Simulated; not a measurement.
LaTe₃ (8 atoms in the cell), run with an electronic-structure code.

```
crystal:
  lattice:
    - [2.2188766404, -13.938935429, 0.0]
    - [2.2188766404, 13.938935429, 0.0]
    - [0.0, 0.0, 4.4380074468]
  atoms:
    - { symbol: La, position: [0.1725799192, 0.8274200808, 0.75] }
    - { symbol: La, position: [0.8274200808, 0.1725799192, 0.25] }
    - { symbol: Te, position: [0.9208391858, 0.0791608142, 0.75] }
    - { symbol: Te, position: [0.0791608142, 0.9208391858, 0.25] }
    - { symbol: Te, position: [0.5792032751, 0.4207967249, 0.75] }
    - { symbol: Te, position: [0.4207967249, 0.5792032751, 0.25] }
    - { symbol: Te, position: [0.2935741301, 0.7064258699, 0.75] }
    - { symbol: Te, position: [0.7064258699, 0.2935741301, 0.25] }
basis:
  ecutwfc: 420
  ecutrho_ratio: 4
kpoints:
  mp_grid: { grid: [6, 5, 7] }
hamiltonian:
  xc: pbe
scf:
  occupations: { method: gaussian, width: 0.05 }
  max_iter: 50
output:
  forces: true
  stress: true
```

Launched with:
```bash
dft run input.yaml --threads 4 --pin off --max-ram 8192MiB --backend cpu --events-out ev --progress --plain --runs-dir out
```

### Will this run converge, and how?

Converged, in 9 iterations. The residual falls unevenly and jumps up by a factor of two or more twice on the way down. The input holds an odd setting (a mesh that breaks the symmetry). The SCF closed; whether the result suffers can't be told from this run alone.

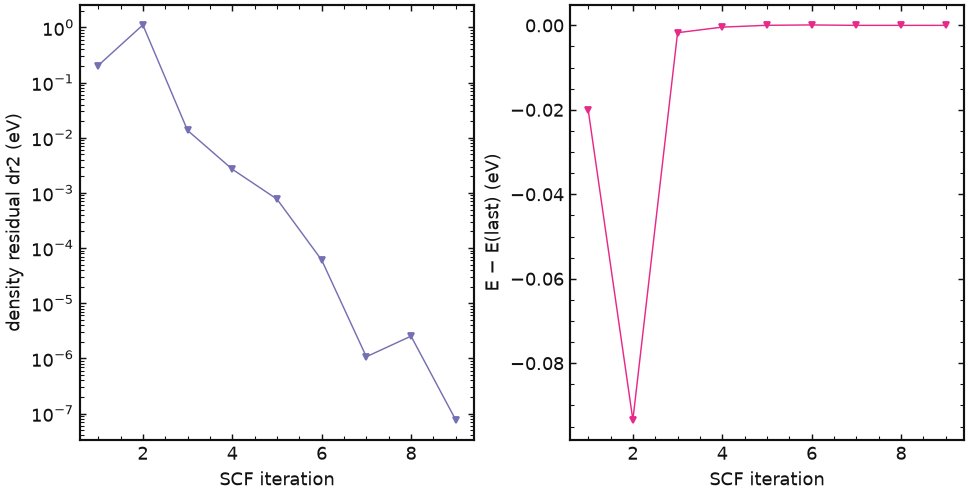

SCF iterations of a calculation: density residual dr2, Harris–Foulkes energy less its last value. The starting density is a sum of atomic densities corrected by a trained network.

The run behind this (8 atoms in its input) took 16 s (wall time) on 4 threads of AMD EPYC 7R43 (Zen 3), with a peak memory of 1.3 GiB. The host was shared with other jobs. The program was a development build.
